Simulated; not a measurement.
# Angle-resolved view of monolayer GaS, strain +4 %, part 3 of 3

Aim: the bands that angle-resolved photoemission would see on monolayer GaS, strain +4 %, and the vacuum level.

DFT, PBEsol, plane-wave PAW, scalar-relativistic; PAW set soft_1.

So far, gap on the k-mesh (eV): step 2 (the crystal that the slab is cut from) 1.46.

### 4. Bands by layer (continued)

The intensity has structure finer than the step of the table below, so its rows give means over 2 eV, whole bins alone (the curve runs from -16.5 to 1.44 eV). Peaks (eV: height): S K-beta -2.2: 99.9; S K-beta, E along x -2.5: 88.8; S K-beta, E along y -2.5: 88.8; S K-beta, E along z -2.0: 135; S L2,3 -12.0: 99.6.

Shapes are the site's partial DOS without matrix elements, which overweights lines from ligand s bands. The intensity by emission energy less the core level's binding energy, zero at the valence-band maximum; means over each step; 7 of 10 lines; values in % of the unpolarised maximum:

| emission energy less the core level's binding energy (eV) | S K-beta | S K-beta, E along x | S K-beta, E along y | S K-beta, E along z | S L2,3 | Ga K-beta valence | Ga K-beta valence, E along x |
| --- | --- | --- | --- | --- | --- | --- | --- |
| -14 | 1.18 | 1.20 | 1.20 | 1.15 | 14.9 | 20.0 | 22.2 |
| -12 | 1.10 | 1.16 | 1.16 | 1.00 | 62.9 | 39.4 | 47.0 |
| -10 | 0.965 | 1.08 | 1.08 | 0.739 | 0.984 | 14.9 | 16.7 |
| -8 | 4.93 | 6.54 | 6.54 | 1.71 | 0.431 | 14.8 | 11.7 |
| -6 | 21.4 | 28.1 | 28.1 | 7.99 | 5.63 | 36.9 | 24.2 |
| -4 | 41.6 | 45.5 | 45.5 | 33.8 | 3.33 | 72.3 | 69.8 |
| -2 | 82.3 | 70.3 | 70.3 | 106 | 2.46 | 87.8 | 78.8 |
| 0 | 22.3 | 11.8 | 11.8 | 43.3 | 0.305 | 39.2 | 21.4 |

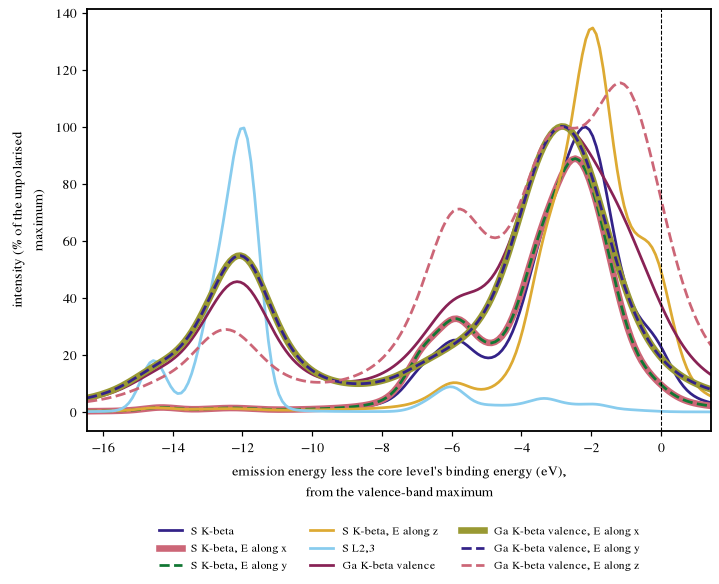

Intensity against emission energy less the core level's binding energy.

Sums over each group's atoms; left-over states aren't shared out by site. Site centres, by row:

| group | element | shell | occupied states | centre of occupied part (eV) | centre up to the window's top (eV) |
| --- | --- | --- | --- | --- | --- |
| layer 1 | S | 3s | 1.628 | -11.42 | -9.295 |
| layer 1 | S | 3p | 4.465 | -2.927 | -1.695 |
| layer 2 | Ga | 4s | 1.133 | -6.402 | -2.768 |
| layer 2 | Ga | 4p | 1.718 | -5.109 | 0.01233 |
| layer 2 | Ga | 3d | 9.992 | -14.27 | -14.26 |
| layer 3 | Ga | 4s | 1.133 | -6.402 | -2.768 |
| layer 3 | Ga | 4p | 1.718 | -5.109 | 0.01233 |
| layer 3 | Ga | 3d | 9.992 | -14.27 | -14.26 |
| other layers | S | 3s | 1.628 | -11.42 | -9.295 |
| other layers | S | 3p | 4.465 | -2.927 | -1.695 |

Window up to 5.4 eV. Shell moments, by row:

| element | shell | occupied states an atom | centre of occupied part (eV) | rms width of occupied part (eV) | centre up to the window's top (eV) | rms width up to the window's top (eV) |
| --- | --- | --- | --- | --- | --- | --- |
| S | 3s | 1.628 | -11.42 | 2.847 | -9.295 | 5.9 |
| S | 3p | 4.465 | -2.927 | 1.955 | -1.695 | 3.179 |
| Ga | 4s | 1.133 | -6.402 | 3.266 | -2.768 | 5.445 |
| Ga | 4p | 1.718 | -5.109 | 4.242 | 0.01233 | 5.556 |
| Ga | 3d | 9.992 | -14.27 | 0.6773 | -14.26 | 0.7809 |

Recipe: projected DOS times atomic cross section and asymmetry factor (unpolarised light, 54.7° from the beam), occupied states only, Fermi edge at 77 K, a Lorentzian width of 0.2 eV growing by 0 eV per eV of binding energy, and a resolution of 0.35 eV. Each atom is damped by exp[−depth/(λ cos θ)], θ = 0° from the normal, λ from the universal curve. Curves are cut 10 eV under the photon energy, above any shell that the free atom's threshold puts out of reach, or at the lower edge of the window: 10.8 eV at 21.2 eV, 16.5 eV at 40.8 eV, 16.5 eV at 1486.7 eV and 16.5 eV at 8047.8 eV. Matrix elements of the solid and inelastic losses aren't modelled, nor non-dipole terms, which matter above 3 keV.

Share of each shell in the spectrum's area (%), by photon energy:

| shell | 21.2 eV | 40.8 eV | 1486.7 eV | 8047.8 eV |
| --- | --- | --- | --- | --- |
| S 3s | 0.0 | 7.2 | 8.7 | 33.9 |
| S 3p | 91.1 | 12.9 | 6.2 | 5.2 |
| Ga 4s | 0.2 | 1.5 | 3.5 | 25.9 |
| Ga 4p | 8.8 | 1.2 | 2.0 | 4.7 |
| Ga 3d | 0.0 | 77.3 | 79.7 | 30.2 |

Cross sections used, in Mb an electron:

| shell | 21.2 eV | 40.8 eV | 1486.7 eV | 8047.8 eV |
| --- | --- | --- | --- | --- |
| S 3s | - | 0.21 | 9.8e-4 | 1.5e-5 |
| S 3p | 1.1 | 0.14 | 2.5e-4 | 8.4e-7 |
| Ga 4s | 0.0091 | 0.067 | 5.8e-4 | 1.6e-5 |
| Ga 4p | 0.35 | 0.035 | 2.1e-4 | 1.9e-6 |
| Ga 3d | - | 0.40 | 0.0015 | 2.2e-6 |

Regions along c: top from 11.0 to 16.0 Å, middle from 8.8 to 10.9 Å. The top region's edge passes close to a layer, so the weights are only a guide.

States with weight above 0.08 nearest the zero at K of the zone, within the window kept, -7.1 to 5.5 eV (levels that the program groups as degenerate share a row):

| E (eV) | weight, total | weight, top | weight, middle |
| --- | --- | --- | --- |
| -6.92 | 1.00 | 0.33 | 0.31 |
| -5.91 | 1.00 | 0.45 | 0.09 |
| -4.36 | 1.00 | 0.41 | 0.15 |
| -3.93 | 1.00 | 0.46 | 0.07 |
| -2.35 | 1.00 | 0.37 | 0.23 |
| -1.63 | 1.00 | 0.44 | 0.10 |
| -1.50 | 1.00 | 0.23 | 0.53 |
| 2.70 | 1.00 | 0.21 | 0.55 |
| 3.70 | 1.00 | 0.36 | 0.26 |
| 4.92 | 1.00 | 0.21 | 0.56 |

States with weight above 0.08 nearest the zero at Γ of the zone, within the window kept, -7.1 to 5.5 eV (levels that the program groups as degenerate share a row):

| E (eV) | weight, total | weight, top | weight, middle |
| --- | --- | --- | --- |
| -5.97 | 1.00 | 0.20 | 0.57 |
| -3.12 | 1.00 | 0.40 | 0.16 |
| -1.43 | 2.00 | 0.93 | 0.11 |
| -1.30 | 2.00 | 0.95 | 0.07 |
| -0.15 | 1.00 | 0.38 | 0.23 |
| 1.59 | 1.00 | 0.44 | 0.10 |
| 2.73 | 1.00 | 0.42 | 0.14 |
| 4.55 | 2.00 | 0.62 | 0.69 |

States with weight above 0.08 nearest the zero at M of the zone, within the window kept, -7.1 to 5.5 eV (levels that the program groups as degenerate share a row):

| E (eV) | weight, total | weight, top | weight, middle |
| --- | --- | --- | --- |
| -6.09 | 1.00 | 0.45 | 0.09 |
| -3.15 | 1.00 | 0.31 | 0.36 |
| -2.62 | 1.00 | 0.44 | 0.10 |
| -2.36 | 1.00 | 0.47 | 0.05 |
| -1.85 | 1.00 | 0.43 | 0.11 |
| -1.29 | 1.00 | 0.28 | 0.42 |
| 2.06 | 1.00 | 0.32 | 0.33 |
| 2.30 | 1.00 | 0.42 | 0.14 |
| 4.56 | 1.00 | 0.35 | 0.25 |
| 4.73 | 1.00 | 0.33 | 0.33 |

The largest force component on a free atom is 0.057 eV/Å, a little over the usual target of 0.03 eV/Å.

### 5. Summary of results

```
ionisation potential          : 6.03 eV
electron affinity (Kohn–Sham) : 4.44 eV
```

**Reading.** The valence top of monolayer GaS, strain +4 % lies 6.03 eV below the vacuum and the lowest empty level 4.44 eV. The gap on the path is indirect, from a point between K and Γ to Γ. The scalar-relativistic gap is 0.13 eV wider than in the crystal as given, the usual direction, since the bands that disperse along the stacking narrow in few sheets; relaxation of the sheet may add to it. At 21.2 eV the valence spectrum has its highest listed peaks within 10.4 eV at 0.2 eV (S 3p), 2.0 eV (S 3p), 3.3 eV (S 3p) and 5.9 eV (S 3p). At 1486.7 eV the valence spectrum has its highest listed peaks within 13 eV at 2.0 eV (S 3p), 3.3 eV (S 3p), 5.9 eV (mixed, Ga 4s leading) and 11.9 eV (S 3s), and the deeper Ga 3d line at 14.3 eV is higher still (without the spin–orbit splitting that a measurement shows). The shell named is the one with most of the intensity, cross sections included, not always the one with most states there. In the main run, from 1486.7 eV towards hard X-rays the S 3s share grows by 25 points, as its cross section falls more slowly with photon energy than those of the shells it gains on. The strain counts from the parent's lattice, not from this functional's own. Semilocal functionals put filled localised shells such as Ga 3d too near the top of the filled states. The affinity uses the Kohn–Sham gap, which is too small, so the true affinity is lower and the true ionisation potential usually higher.

What the underlying runs cost (GaS, cutoff 420 eV), all on 4 threads of Arm Neoverse V2, shared host:

| run | level | atoms | k-mesh | dense mesh | wall time |
| --- | --- | --- | --- | --- | --- |
| SCF and DOS | PBEsol | 8 | 12×12×2 | 12×12×4 | 9.5 s |
| relaxation of atoms | PBEsol+D3(BJ) | 4 | 6×6×1 | – | 2.5 s |
| SCF, states at listed k-points and DOS | PBEsol | 4 | 12×12×1 | – | 8.7 s |

[Logs are printed without paths, hosts, clocks, repeated set-up lines and the standing remarks that a program may print on its own settings, such as how far it seeks lower states.]

[Hosts, paths, dates, database ids (printed as entryN), source tags and the programs' standing remarks are cut or masked in the printed files.]

[Maps of the electrostatic potential energy from the program leave out the sawtooth potential of an applied field or a dipole correction, so their vacuum need not be flat; work functions include it.]
